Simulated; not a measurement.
# Run report: AlN, single-point calculation

The run: single-point calculation of AlN (12 atoms in the cell). Method and program: DFT, PBE, plane waves, PAW, no spin polarisation.

The structure derives from a Materials Project entry. Figures and captions count atoms from 1; the log counts them from 0 in places.

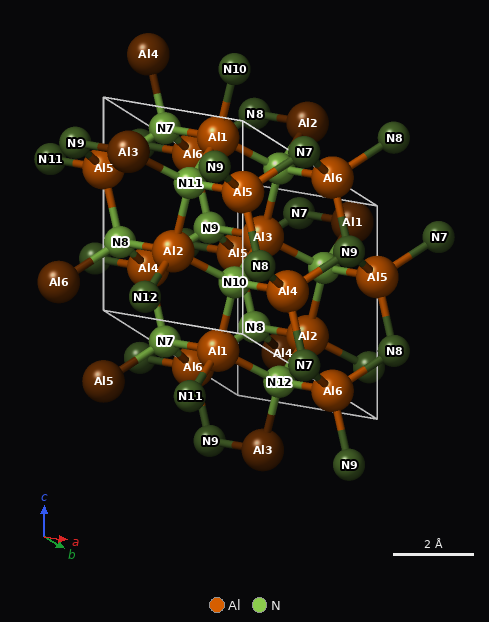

The structure as given in the input (ball-and-stick view of the cell of the calculation, seen at an oblique angle; neighbours outside the cell are drawn fainter; atoms are numbered from 1 in the order of the input).

## Input
```yaml
crystal:
  lattice:
    - [0.0, 0.0, -5.0180433216]
    - [0.0, -5.4216800222, 0.0]
    - [-4.6953126304, 2.7108400111, 0.0]
  atoms:
    - { symbol: Al, position: [0.5007657742, 0.3333333333, 0.0] }
    - { symbol: Al, position: [0.5007657742, 0.0, 0.3333333333] }
    - { symbol: Al, position: [0.5007657742, 0.6666666667, 0.6666666667] }
    - { symbol: Al, position: [0.0007657742, 0.3333333333, 0.3333333333] }
    - { symbol: Al, position: [0.0007657742, 0.0, 0.6666666667] }
    - { symbol: Al, position: [0.0007657742, 0.6666666667, 1.0] }
    - { symbol: "N", position: [0.1192342258, 0.3333333333, 0.0] }
    - { symbol: "N", position: [0.1192342258, 0.0, 0.3333333333] }
    - { symbol: "N", position: [0.1192342258, 0.6666666667, 0.6666666667] }
    - { symbol: "N", position: [0.6192342258, 0.3333333333, 0.3333333333] }
    - { symbol: "N", position: [0.6192342258, 0.0, 0.6666666667] }
    - { symbol: "N", position: [0.6192342258, 0.6666666667, 1.0] }
basis:
  ecutwfc: 420
  xc_grid: 2
kpoints:
  mp_grid: { grid: [3, 3, 3], shift: [0.0, 0.0, 0.0] }
hamiltonian:
  xc: pbe
scf:
  occupations: { method: gaussian, width: 0.01 }
output:
  forces: true
  eigenvalues: true
  stress: true
```

Launch command:
```bash
dft run input.yaml --threads 4 --pin off --max-ram 8192MiB --backend cpu --events-out ev --progress --plain --runs-dir out
```

## The program's output
```
Engine: dft, x86_64-unknown-linux-gnu
Pseudopotentials: kind: paw
Pseudopotential: Al, paw, valence charge 3, recommended cutoff 420 eV (normal), Al.paw
Pseudopotential: N, paw, valence charge 5, recommended cutoff 420 eV (normal), N.paw
Functional definition: PBE
  parameter kappa = 0.804
  parameter beta = 0.06672455060314922
  exchange = pbe_x(kappa = kappa, mu = beta*pi^2/3)
  correlation = pbe_c(beta = beta)
Crystal: 12 atoms, lattice volume = 127.742 Å³
Basis set: ecut = 420 eV, 2471 PW (Γ), exchange–correlation on 72×80×80 points (8 copies of the dense FFT grid, shifted against one another)
Bands: 36, of which v1, the nominal top of the filled ones, is band 24 counted from 1 (23 counted from 0)
Symmetry: 36 space group operations
Space group: P63mc (ITA 186), of the structure as read, at distance tolerance 5.0e-5 Å
k-points: 6 of 27 (time reversal used)
Non-local potential: Al, projectors of the file, l = 0: 2, l = 1: 2, l = 2: 1
Non-local potential: N, projectors of the file, l = 0: 2, l = 1: 2, l = 2: 1
PAW form: soft (Blöchl's): semilocal exchange-correlation on the pseudo side does not see the compensation charge
PAW one-centre angular grid: Al, 110 points (default); XC on 64 Gauss nodes
PAW one-centre angular grid: N, 110 points (default); XC on 64 Gauss nodes
Initial density: superposition of atomic densities (neutral atoms: chi_scale 0, normalization atom), corrected by the library's trained network
Initial wavefunctions: pseudopotential atomic-orbital guess
Functional: x = pbe(κ = 0.804, μ = 0.2195149727645171), c = pbe(β = 0.06672455060314922)
SCF iter   1: F=—  HF=-5545.515804 eV  |F-HF|=—  |Δ(HF+E_count)|=         —  Δρ=7.76e-4  dr2=2.83e-4  ethr=1.77e-3  ⟨swp⟩=6.8  Hψ=1029  notcnv=0  defer=4
preconditioner: auto → Resta (q_TF=auto, 2.318 Å⁻¹)  ε∞=4.1  [insulator: Δε(μ)=4.031 eV  Ē_g=12.994 eV  σ=0.010 eV  W_gap=1.00  n_scr=20 (ndim 8)  ℏωp=22.8 eV  f_vac=0.000  D(μ)=0.00/eV (n_scr^D=0)  ε∞_Penn≈4.1]
SCF iter   2: F=—  HF=-5545.515996 eV  |F-HF|=—  |Δ(HF+E_count)|=   1.92e-4  Δρ=4.35e-4  dr2=8.57e-5  ethr=5.90e-7  ⟨swp⟩=2.0  Hψ=431  notcnv=0  defer=32
SCF iter   3: F=—  HF=-5545.515468 eV  |F-HF|=—  |Δ(HF+E_count)|=   5.28e-4  Δρ=5.69e-5  dr2=2.02e-6  ethr=1.78e-7  ⟨swp⟩=2.0  Hψ=354  notcnv=0  defer=16
automatic band count: iteration 3 solves 33 bands in place of 36: the levels show a gap, and the empty bands left out lie too high to hold charge; the band table lists the bands solved (type scf.n_extra_bands for more)
SCF iter   4: F=—  HF=-5545.515468 eV  |F-HF|=—  |Δ(HF+E_count)|=   1.25e-7  Δρ=1.73e-5  dr2=3.29e-7  ethr=4.21e-9  ⟨swp⟩=2.0  Hψ=287  notcnv=0  defer=16
iter 5 did not close the SCF: its close was put off for the readings that it lacked (scf_convergence_deferred on its scf_iter line)
SCF iter   5: F=-5545.515468 eV  HF=-5545.515468 eV  |F-HF|=4.61e-8  |Δ(HF+E_count)|=   1.18e-7  Δρ=1.13e-5  dr2=9.31e-8  ethr=6.85e-10  ⟨swp⟩=2.0  Hψ=313  notcnv=0  defer=16
SCF iter   6: F=-5545.515468 eV  HF=-5545.515468 eV  |F-HF|=3.97e-10  |Δ(HF+E_count)|=   6.61e-9  Δρ=1.37e-6  dr2=1.90e-9  ethr=1.94e-10  ⟨swp⟩=5.5  Hψ=800  notcnv=0
SCF 1 converged in 6 iterations: F = -5545.515468 eV  dr2 = 1.90e-9
  greatest PAW one-centre occupation: 0.787 electrons in one spin orbital (limit 2), on the N atom at site 11 (counted from 0), in its partial waves of l = 0
```

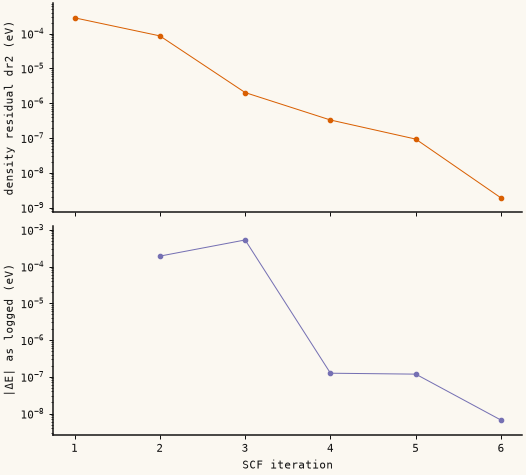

Convergence of the self-consistent field: density residual dr2 and size of the energy change against the SCF iteration. The residual falls at every step.

```
SCF converged after 6 iterations
Free energy (F): -5545.515468 eV
Harris-Foulkes:  -5545.515468 eV  (|F-HF|=3.97e-10)
Internal energy: -5545.515468 eV  (E = F + TS)
E sigma→0 (E₀):  -5545.515468 eV
Fermi energy:    8.961490 eV
--- Per-component energies (eV) ---
  E_band       = 83.629264
  E_kinetic    = 952.027948
  E_local      = -1354.895042  (includes V_loc(G=0)·N_el)
  E_nonlocal   = 331.479039
  E_hartree    = 469.983257
  E_xc         = -609.753230
  E_vxc        = -646.144351  (∫ρ·V_xc dr)
  E_paw        = -3570.204801  (= ΣΔE_a)
  E_vpaw       = -138.806850  (= ΣTr[D̂ρ^β])
  E_aug_tail   = 0.000586  (compensation charges beyond the density's cutoff)
  E_ewald      = -1764.153225
  E_smearing   = -0.000000  (= −TS)
  E_closure    = -0.000000  (closes the sum)
  Σ components = -5545.515468   (vs F -5545.515468, Δ=0.00e0)
--- Forces (eV/Å), atoms counted from 1 ---
  atom   1  Al    -0.00000000    -0.00000000     0.00022363
  atom   2  Al    -0.00000000    -0.00000000     0.00022363
  atom   3  Al    -0.00000000    -0.00000000     0.00022363
  atom   4  Al    -0.00000000     0.00000000     0.00022363
  atom   5  Al    -0.00000000     0.00000000     0.00022363
  atom   6  Al    -0.00000000     0.00000000     0.00022363
  atom   7  N     -0.00000000     0.00000000    -0.00023862
  atom   8  N     -0.00000000     0.00000000    -0.00023862
  atom   9  N     -0.00000000     0.00000000    -0.00023862
  atom  10  N     -0.00000000    -0.00000000    -0.00023862
  atom  11  N     -0.00000000    -0.00000000    -0.00023862
  atom  12  N      0.00000000    -0.00000000    -0.00023862
  max |Σ_I F_I| component: 8.99e-5 eV/Å
--- Stress (GPa, compression-positive) ---
       -0.021840       0.000000      -0.000000
        0.000000      -0.021840       0.000000
       -0.000000      -0.000000      -0.000376
  P = ⅓ Tr σ = -0.0147 GPa (-0.147 kbar)
--- Band table (eV; the first three rows and the last of 6) ---
  k-point 0: bands = ["-8.1107", "-6.0327", "-5.6855", "-5.6855", "-5.6855", "-5.6855", "1.0481", "2.2298", "2.2298", "3.1961", "3.1961", "3.1961", "3.1961", "4.5389", "4.5389", "4.6041", "4.6041", "4.6041", "4.6041", "6.1026", "6.1026", "6.7420", "6.7420", "6.9448", "10.9782", "11.9952", "11.9952", "13.4574", "15.2124", "15.2124", "16.4868", "16.4868", "16.4868"]
  k-point 1: bands = ["-7.6639", "-6.5751", "-6.1288", "-5.7964", "-5.5218", "-5.4577", "1.5913", "1.6963", "2.7042", "2.9226", "2.9644", "3.0956", "3.7706", "4.4317", "4.5235", "4.5861", "4.7960", "5.1734", "5.4885", "5.8319", "5.8420", "5.8501", "6.4831", "6.7140", "12.5874", "12.6100", "13.1381", "13.3729", "14.4318", "14.9104", "15.2883", "15.4391", "15.7925"]
  k-point 2: bands = ["-6.9009", "-6.9009", "-6.9009", "-5.5255", "-5.5255", "-5.5255", "2.4963", "2.4963", "2.4963", "2.6049", "2.6049", "2.6049", "3.6578", "3.6578", "3.6578", "5.1383", "5.1383", "5.1383", "6.0927", "6.0927", "6.0927", "6.4039", "6.4039", "6.4039", "13.1018", "13.1018", "13.1018", "13.5893", "13.5893", "13.5893", "14.7472", "14.7472", "14.7472"]
  k-point 5: bands = ["-6.5964", "-6.5964", "-6.5964", "-5.9133", "-5.9133", "-5.9133", "2.0235", "2.0235", "2.0235", "2.7060", "2.7060", "2.7060", "4.4634", "4.4634", "4.4634", "5.4118", "5.4118", "5.4118", "6.0373", "6.0373", "6.0373", "6.0445", "6.0445", "6.0445", "12.4543", "12.4543", "12.4543", "13.3480", "13.3480", "13.3480", "15.8004", "15.8004", "15.8004"]
```

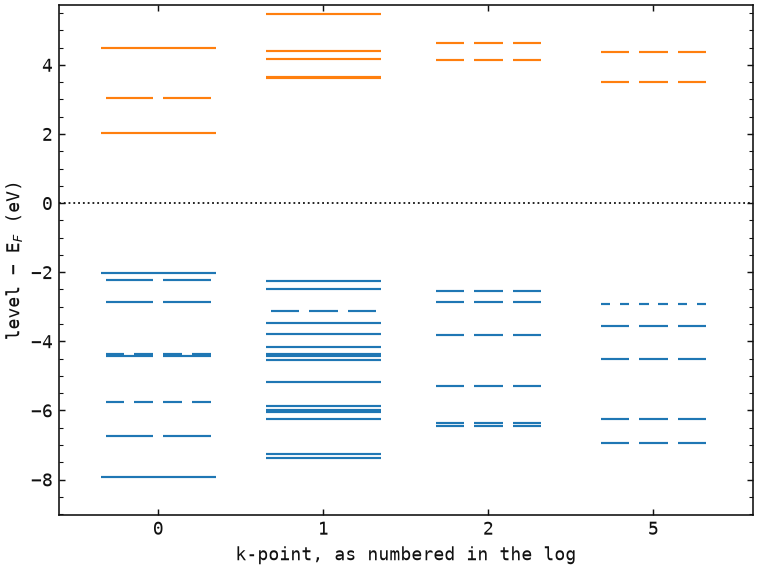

Kohn–Sham levels near the Fermi level (dotted) at the few k-points that the log prints; levels within 0.02 eV of each other stand side by side. Among these points the highest filled and lowest empty levels are 4.03 eV apart, which is the gap on the mesh.

## Key numbers

```json
{"quantity": "outcome", "value": "converged"}
{"quantity": "space group (tolerance 0.01 Å)", "value": "P6₃mc (186)"}
{"quantity": "electrons treated", "value": "48"}
{"quantity": "free energy", "value": "−5545.5155 eV"}
{"quantity": "Fermi energy", "value": "8.961 eV"}
{"quantity": "gap on the k-point mesh", "value": "4.03 eV"}
{"quantity": "pressure", "value": "−0.01 GPa"}
{"quantity": "largest force (length of the vector)", "value": "under 0.001 eV/Å"}
{"quantity": "hardware", "value": "4 threads of Intel Xeon (Sapphire Rapids), 16 GiB of memory available, shared host"}
{"quantity": "wall time", "value": "1.6 s (CPU time 2.9 s)"}
{"quantity": "peak memory", "value": "0.43 GiB"}
```

## Remarks

Settings chosen away from the usual ones: kpoints.mp_grid.grid set to [3, 3, 3] (from [2, 2, 2]).
